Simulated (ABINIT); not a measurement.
**CaF2 (Fluorite): making up for missing bands**

Wanted: gap and time of CaF2 (Fluorite) with truncated and completed band sums.

Program: ABINIT 10.8.3. Level of theory: PBE and many-body steps on it, plane waves. Results are calculated unless marked as measured.

### Step 1. Starting point

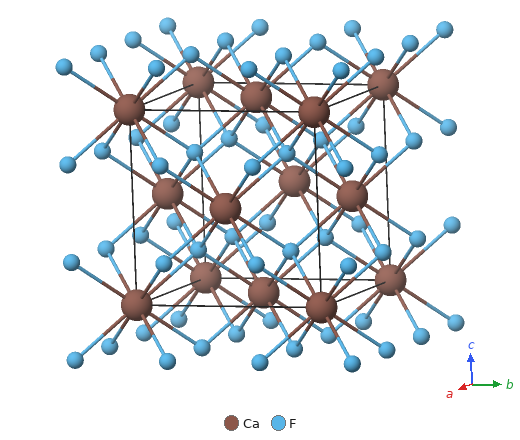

The starting structure, seen slightly off an axis (calcium brown, fluorine blue). This picture shows the conventional cell, with its axes. Some periodic images of atoms are drawn too.

The cell and positions come from the Crystallography Open Database and are kept as given unless a step says otherwise.

### Step 2. Empty states on the mesh, 6×6×6 mesh, 141 bands

This step: ABINIT 10.8.3; DFT, PBE, plane waves, norm-conserving pseudopotentials.

The sums over transitions need many empty states on a uniform mesh; this step solves for them.

run.abi reads:

```
acell 3*1.0 Angstrom
rprim 
  0.000000000000 2.731000000000 2.731000000000
  2.731000000000 0.000000000000 2.731000000000
  2.731000000000 2.731000000000 -0.000000000000
ntypat 2
znucl 20 9
natom 3
typat 1 2 2
xred 
  0.000000000000 0.000000000000 0.000000000000
  0.250000000000 0.250000000000 0.250000000000
  0.750000000000 0.750000000000 0.750000000000
pp_dirpath "pseudos"
pseudos "Ca.upf, F.upf"
ecut 36
ngkpt 6 6 6
nshiftk 1
shiftk 0 0 0
kptopt 1
chksymbreak 0
irdden 1
istwfk *1
nband 141
prtvol 0
optdriver 6
gwr_task "HDIAGO"
paral_kgb 0
occopt 1
indata_prefix "in"
outdata_prefix "out"
tmpdata_prefix "tmp"
```

Started as:

```console
$ OMP_NUM_THREADS=1 mpirun -n 4 abinit run.abi > log
```

Log:

```text
.Version 10.8.3 of ABINIT. v10.8.2 released Aug 2026.

 Symmetries : space group Fm -3 m (#225); Bravais cF (face-center cubic)
[... echo of the input left out ...]
== DATASET  1 ==================================================================
-   mpi_nproc: 4, omp_nthreads: 1 (-1 if OMP is not activated)

--- !DatasetInfo
iteration_state: {dtset: 1, }
dimensions: {natom: 3, nkpt: 16, mband: 141, nsppol: 1, nspinor: 1, nspden: 1, mpw: 2874, }
cutoff_energies: {ecut:  36.0, pawecutdg:  -1.0, }
[...]
Indirect band gap semiconductor
 Fundamental gap:     7.332 (eV)
   VBM:     1.210 (eV) at k: [ 5.0000E-01,  5.0000E-01,  0.0000E+00]
   CBM:     8.542 (eV) at k: [ 0.0000E+00,  0.0000E+00,  0.0000E+00]
 Direct gap:         7.585 (eV) at k: [ 0.0000E+00,  0.0000E+00,  0.0000E+00]

== END DATASET(S) ==============================================================
================================================================================

 -outvars: echo values of variables after computation  --------
           etotal      0.0000000000E+00
            nband         141
             nkpt          16
          spgroup         225
 [... the other variables as echoed above ...]

 Calculation completed.
```

Run time: 72 s. Hardware: 4 MPI ranks of Arm Neoverse V1, shared host; peak memory 2 GiB; 4.8 min of CPU time.

Numbers from this step:

```yaml
gap: 7.332 eV
k_of_the_valence_top: 0.5, 0.5, 0
k_of_the_conduction_bottom: 0, 0, 0
least_direct_gap: 7.585 eV
k_points_computed: 16
lowest_point_of_the_top_converged_band_above_the_valence_top: 111.6857 eV
```

On this mesh the gap is 7.332 eV.

The density comes from a self-consistent run that is not shown.

### Step 3. Screening, 6×6×6 mesh, 133 bands, screening to 190.5 eV

The RPA dielectric matrix is built and inverted for each q.

This step: RPA screening on PBE, plane waves, norm-conserving pseudopotentials.

Changes to run.abi since step 2:

```diff
@@ -21,10 +21,11 @@
 chksymbreak 0
-irdden 1
 istwfk *1
-nband 141
-prtvol 0
-optdriver 6
-gwr_task "HDIAGO"
-paral_kgb 0
 occopt 1
+irdwfk 1
+optdriver 3
+nband 133
+ecuteps 7
+inclvkb 2
+awtr 1
+symchi 1
 indata_prefix "in"
```

Log:

```text
.Version 10.8.3 of ABINIT. v10.8.2 released Aug 2026.

 Symmetries : space group Fm -3 m (#225); Bravais cF (face-center cubic)
[... echo of the input left out ...]
== DATASET  1 ==================================================================
-   mpi_nproc: 4, omp_nthreads: 1 (-1 if OMP is not activated)

--- !DatasetInfo
iteration_state: {dtset: 1, }
dimensions: {natom: 3, nkpt: 16, mband: 133, nsppol: 1, nspinor: 1, nspden: 1, mpw: 2874, }
cutoff_energies: {ecut:  36.0, pawecutdg:  -1.0, }
electrons: {nelect:   2.40000000E+01, charge:   0.00000000E+00, occopt:   1.00000000E+00, tsmear:   1.00000000E-02, }

 SCREENING: Calculation of the susceptibility and dielectric matrices

 Based on a program developped by R.W. Godby, V. Olevano, G. Onida, and L. Reining.
 Incorporated in ABINIT by V. Olevano, G.-M. Rignanese, and M. Torrent.
.Using double precision arithmetic ; gwpc =  8

[... cell and pseudopotentials left out ...]
--------------------------------------------------------------------------------

 ==== K-mesh for the wavefunctions ====
 Number of points in the irreducible wedge :    16
[... list of points left out ...]
 Together with 48 symmetry operations and time-reversal symmetry
 yields   216 points in the full Brillouin Zone.

 ==== Q-mesh for the screening function ====
 Number of points in the irreducible wedge :    16
[... list of points left out ...]
 Together with 48 symmetry operations and time-reversal symmetry
 yields   216 points in the full Brillouin Zone.

 setmesh: FFT mesh size selected  =    30x   30x   30
          total number of points  =        27000

 vcoul_init : cutoff-mode = AUXILIARY_FUNCTION
 q-points for optical limit:   1
     1)      0.000010    0.000020    0.000030

- screening: taking advantage of time-reversal symmetry
- Maximum band index for partially occupied states nbvw = 12
- Remaining bands to be divided among processors   nbcw = 121
- Number of bands treated by each node ~30

 Number of electrons calculated from density =   24.0000; Expected =   24.0000
 average of density, n =  0.087301
 r_s =    1.3984
 omega_plasma =   28.5013 [eV]

 calculating chi0 at frequencies [eV] :
  1    0.000000E+00    0.000000E+00
  2    0.000000E+00    2.850135E+01

--------------------------------------------------------------------------------
  q-point number  1        q = ( 0.000000, 0.000000, 0.000000) [r.l.u.]
--------------------------------------------------------------------------------
[... chi0 elements left out ...]
 For q-point:  0.000010 0.000020 0.000030
  dielectric constant =   2.1793
  dielectric constant without local fields =   2.3639

  Average fulfillment of the sum rule on Im[epsilon] for q-point    1 :     68.27  [%]
[... wings left out ...]
  q-point number  2        q = ( 0.166667, 0.000000, 0.000000) [r.l.u.]
--------------------------------------------------------------------------------
[... chi0 elements left out ...]
  Average fulfillment of the sum rule on Im[epsilon] for q-point    2 :     79.61  [%]

 [... 14 further q-points ...]
```

It took 4.5 min on 4 MPI ranks; peak memory 1.7 GiB.

Numbers from this step:

* ε∞ with local fields, on this mesh, along the program's q direction: 2.179
* the same without local fields: 2.364
* plasma frequency: 28.50 eV
* plane waves in the screening matrix: 259

Local fields lower ε∞ by 8 %.

### Step 4. 133 bands

The self-energy is evaluated for the states that the input lists, and the levels follow from it, in one-shot runs by the linearised quasiparticle equation.

This step: G0W0 on PBE, plane waves, norm-conserving pseudopotentials.

Changes to run.abi since step 3:

```diff
@@ -24,8 +24,17 @@
 irdwfk 1
-optdriver 3
+optdriver 4
 nband 133
+gwcalctyp 0
+ecutsigx 36
+symsigma 1
+nkptgw 2
+kptgw 
+  0.5000000000 0.5000000000 0.0000000000
+  0.0000000000 0.0000000000 0.0000000000
+bdgw 
+  10 14
+  10 15
 ecuteps 7
-inclvkb 2
-awtr 1
-symchi 1
+irdscr 1
+ppmodel 1
 indata_prefix "in"
```

Log:

```text
.Version 10.8.3 of ABINIT. v10.8.2 released Aug 2026.

 Symmetries : space group Fm -3 m (#225); Bravais cF (face-center cubic)
[... echo of the input left out ...]
== DATASET  1 ==================================================================
-   mpi_nproc: 4, omp_nthreads: 1 (-1 if OMP is not activated)

--- !DatasetInfo
iteration_state: {dtset: 1, }
dimensions: {natom: 3, nkpt: 16, mband: 133, nsppol: 1, nspinor: 1, nspden: 1, mpw: 2874, }
cutoff_energies: {ecut:  36.0, pawecutdg:  -1.0, }
electrons: {nelect:   2.40000000E+01, charge:   0.00000000E+00, occopt:   1.00000000E+00, tsmear:   1.00000000E-02, }

 SIGMA: Calculation of the GW corrections

 Based on a program developped by R.W. Godby, V. Olevano, G. Onida, and L. Reining.
 Incorporated in ABINIT by V. Olevano, G.-M. Rignanese, and M. Torrent.
.Using double precision arithmetic ; gwpc =  8

[... cell and pseudopotentials left out ...]
--------------------------------------------------------------------------------

 ==== K-mesh for the wavefunctions ====
 Number of points in the irreducible wedge :    16
[... list of points left out ...]
 Together with 48 symmetry operations and time-reversal symmetry
 yields   216 points in the full Brillouin Zone.

 ==== Q-mesh for screening function ====
 Number of points in the irreducible wedge :    16
[... list of points left out ...]
 Together with 48 symmetry operations and time-reversal symmetry
 yields   216 points in the full Brillouin Zone.

 vcoul_init : cutoff-mode = AUXILIARY_FUNCTION
 q-points for optical limit:   1
     1)      0.000010    0.000020    0.000030
 setmesh: FFT mesh size selected  =    40x   40x   40
          total number of points  =        64000

 Number of electrons calculated from density =   24.0000; Expected =   24.0000
 average of density, n =  0.087301
 r_s =    1.3984
 omega_plasma =   28.5013 [eV]

 === KS Band Gaps ===
  >>>> For spin  1
   Minimum direct gap =   7.5850 [eV], located at k-point      :   0.0000  0.0000  0.0000
   Fundamental gap    =   7.3322 [eV], Top of valence bands at :   0.5000  0.5000  0.0000
                                       Bottom of conduction at :   0.0000  0.0000  0.0000
 SIGMA fundamental parameters:
 PLASMON POLE MODEL  1
 number of plane-waves for SigmaX                 2741
 number of plane-waves for SigmaC and W            259
 number of plane-waves for wavefunctions          2741
 number of bands                                   133
 number of independent spin polarizations            1
 number of spinorial components                      1
 number of k-points in IBZ                          16
 number of q-points in IBZ                          16
 number of symmetry operations                      48
 number of k-points in BZ                          216
 number of q-points in BZ                          216
 number of frequencies for dSigma/dE                 9
 frequency step for dSigma/dE [eV]                0.25
 number of omega for Sigma on real axis              0
 max omega for Sigma on real axis  [eV]           0.00
 zcut for avoiding poles [eV]                     0.10

 EPSILON^-1 parameters (SCR file):
 dimension of the eps^-1 matrix on file            259
 dimension of the eps^-1 matrix used               259
 number of plane-waves for wavefunctions          2741
 number of bands                                   133
 number of q-points in IBZ                          16
 number of frequencies                               2
 number of real frequencies                          1
 number of imag frequencies                          1

 matrix elements of self-energy operator (all in [eV])

 Perturbative Calculation

--- !SelfEnergy_ee
iteration_state: {dtset: 1, }
kpoint     : [   0.500,    0.500,    0.000, ]
spin       : 1
KS_gap     :    8.145
QP_gap     :   12.498
Delta_QP_KS:    4.353
data: !SigmaeeData |
     Band     E0 <VxcDFT>   SigX SigC(E0)      Z dSigC/dE  Sig(E)    E-E0       E
       10   0.851 -22.573 -30.137   4.972   0.814  -0.228 -24.684  -2.112  -1.261
       11   0.851 -22.573 -30.137   4.972   0.814  -0.228 -24.684  -2.112  -1.261
       12   1.210 -23.182 -30.767   5.057   0.814  -0.229 -25.239  -2.057  -0.848
       13   9.354 -13.312  -7.386  -3.307   0.877  -0.141 -11.016   2.296  11.650
       14  10.751 -15.901  -8.408  -3.915   0.873  -0.146 -12.779   3.122  13.873

--- !SelfEnergy_ee
iteration_state: {dtset: 1, }
kpoint     : [   0.000,    0.000,    0.000, ]
spin       : 1
KS_gap     :    7.585
QP_gap     :   10.623
Delta_QP_KS:    3.038
data: !SigmaeeData |
     Band     E0 <VxcDFT>   SigX SigC(E0)      Z dSigC/dE  Sig(E)    E-E0       E
       10   0.957 -22.744 -30.353   4.999   0.814  -0.228 -24.870  -2.126  -1.169
       11   0.957 -22.744 -30.353   4.999   0.814  -0.228 -24.870  -2.126  -1.169
       12   0.957 -22.744 -30.353   4.999   0.814  -0.228 -24.870  -2.126  -1.169
       13   8.542  -9.286  -5.120  -3.141   0.890  -0.124  -8.373   0.912   9.454
       14  10.399 -14.763  -7.265  -3.970   0.875  -0.143 -11.677   3.086  13.485
       15  10.399 -14.763  -7.265  -3.970   0.875  -0.143 -11.677   3.086  13.485

== END DATASET(S) ==============================================================
================================================================================

 -outvars: echo values of variables after computation  --------
           etotal      0.0000000000E+00
            nband         133
             nkpt          16
          spgroup         225
 [... the other variables as echoed above ...]

 Calculation completed.
```

Wall time 31 s (4 MPI ranks); peak memory 1.7 GiB; 2.1 min of CPU time.

This step gave:

| Item | Value |
| --- | --- |
| G0W0 gap on the points computed | 10.30 eV |
| starting gap on the mesh | 7.332 eV |
| k of the valence top | 0.5, 0.5, 0 |
| k of the conduction bottom | 0, 0, 0 |
| Z at the valence top | 0.814 |
| Z at the conduction bottom | 0.89 |
| least direct G0W0 gap on the computed points | 10.62 eV |

The gap on the mesh goes from 7.33 eV to 10.30 eV, a correction of +2.97 eV.

### Step 5. Screening, 6×6×6 mesh, 22 bands, screening to 190.5 eV

This step: RPA screening on PBE, plane waves, norm-conserving pseudopotentials.

Changes to run.abi since step 4:

```diff
@@ -24,17 +24,8 @@
 irdwfk 1
-optdriver 4
-nband 133
-gwcalctyp 0
-ecutsigx 36
-symsigma 1
-nkptgw 2
-kptgw 
-  0.5000000000 0.5000000000 0.0000000000
-  0.0000000000 0.0000000000 0.0000000000
-bdgw 
-  10 14
-  10 15
+optdriver 3
+nband 22
 ecuteps 7
-irdscr 1
-ppmodel 1
+inclvkb 2
+awtr 1
+symchi 1
 indata_prefix "in"
```

Log:

```text
.Version 10.8.3 of ABINIT. v10.8.2 released Aug 2026.

 Symmetries : space group Fm -3 m (#225); Bravais cF (face-center cubic)
[... echo of the input left out ...]
== DATASET  1 ==================================================================
-   mpi_nproc: 4, omp_nthreads: 1 (-1 if OMP is not activated)

--- !DatasetInfo
iteration_state: {dtset: 1, }
dimensions: {natom: 3, nkpt: 16, mband: 22, nsppol: 1, nspinor: 1, nspden: 1, mpw: 2874, }
cutoff_energies: {ecut:  36.0, pawecutdg:  -1.0, }
electrons: {nelect:   2.40000000E+01, charge:   0.00000000E+00, occopt:   1.00000000E+00, tsmear:   1.00000000E-02, }

 SCREENING: Calculation of the susceptibility and dielectric matrices

 Based on a program developped by R.W. Godby, V. Olevano, G. Onida, and L. Reining.
 Incorporated in ABINIT by V. Olevano, G.-M. Rignanese, and M. Torrent.
.Using double precision arithmetic ; gwpc =  8

[... cell and pseudopotentials left out ...]
--------------------------------------------------------------------------------

 ==== K-mesh for the wavefunctions ====
 Number of points in the irreducible wedge :    16
[... list of points left out ...]
 Together with 48 symmetry operations and time-reversal symmetry
 yields   216 points in the full Brillouin Zone.

 ==== Q-mesh for the screening function ====
 Number of points in the irreducible wedge :    16
[... list of points left out ...]
 Together with 48 symmetry operations and time-reversal symmetry
 yields   216 points in the full Brillouin Zone.

 setmesh: FFT mesh size selected  =    30x   30x   30
          total number of points  =        27000

 vcoul_init : cutoff-mode = AUXILIARY_FUNCTION
 q-points for optical limit:   1
     1)      0.000010    0.000020    0.000030

- screening: taking advantage of time-reversal symmetry
- Maximum band index for partially occupied states nbvw = 12
- Remaining bands to be divided among processors   nbcw = 10
- Number of bands treated by each node ~2

 Number of electrons calculated from density =   24.0000; Expected =   24.0000
 average of density, n =  0.087301
 r_s =    1.3984
 omega_plasma =   28.5013 [eV]

 calculating chi0 at frequencies [eV] :
  1    0.000000E+00    0.000000E+00
  2    0.000000E+00    2.850135E+01

--------------------------------------------------------------------------------
  q-point number  1        q = ( 0.000000, 0.000000, 0.000000) [r.l.u.]
--------------------------------------------------------------------------------
[... chi0 elements left out ...]
 For q-point:  0.000010 0.000020 0.000030
  dielectric constant =   1.9849
  dielectric constant without local fields =   2.1138

  Average fulfillment of the sum rule on Im[epsilon] for q-point    1 :     14.42  [%]
[... wings left out ...]
  q-point number  2        q = ( 0.166667, 0.000000, 0.000000) [r.l.u.]
--------------------------------------------------------------------------------
[... chi0 elements left out ...]
  Average fulfillment of the sum rule on Im[epsilon] for q-point    2 :     33.57  [%]

 [... 14 further q-points ...]
```

Wall time 29 s (4 MPI ranks); peak memory 0.84 GiB; 1.9 min of CPU time.

This step gave:

```yaml
eps_infinity_with_local_fields_on_this_mesh_along_the_program_s_q_direction: 1.985
the_same_without_local_fields: 2.114
plasma_frequency: 28.50 eV
plane_waves_in_the_screening_matrix: 259
```

(Part 1 of 2 ends here.)

[Paths, hosts, dates, memory and timing lines, banners, echoed tables and standing remarks are left out of the program output.]

[Logs are printed without paths, hosts, clocks, repeated set-up lines and the standing remarks that a program may print on its own settings, such as how far it seeks lower states.]

[Runs of the session that timed out or met a known fault of the program may be left out.]

[Hosts, paths, dates, database ids (printed as entryN), source tags and the programs' standing remarks are cut or masked in the printed files.]

[G0W0 gaps are taken among the corrected bands and points alone; a level outside them can change the order at an edge.]

[Where the unnamed code stands beside ABINIT at settings called matched, ABINIT's density can come from a denser mesh and the files from another edition; pairs whose starting gaps differed by over 0.03 eV were left out, so agreement reads better than it is.]
